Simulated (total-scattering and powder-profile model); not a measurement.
# KGe: the same G(r) from short and from long data

KGe (space group P4̄3n, No. 218), with a = 12.784 Å. G(r) was computed from the structure for neutrons, with the data cut at Q = 8 and 35 Å⁻¹.

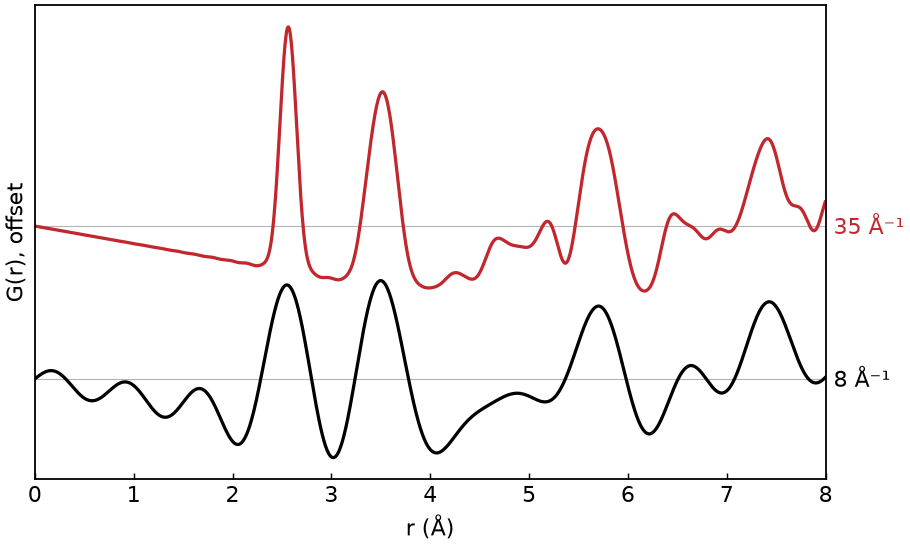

Two distances can be told apart only if they differ by about π/Q_max, which is 0.39 Å at 8 Å⁻¹ and 0.09 Å at 35 Å⁻¹. Thermal motion sets another limit: the pairs at the first distance alone give a peak about 0.19 Å wide, however far the data go. The cut also leaves ripples around every peak, with a period of about 2π/Q_max, 0.79 Å in the lowest curve. They are no distances, though they look like small peaks.
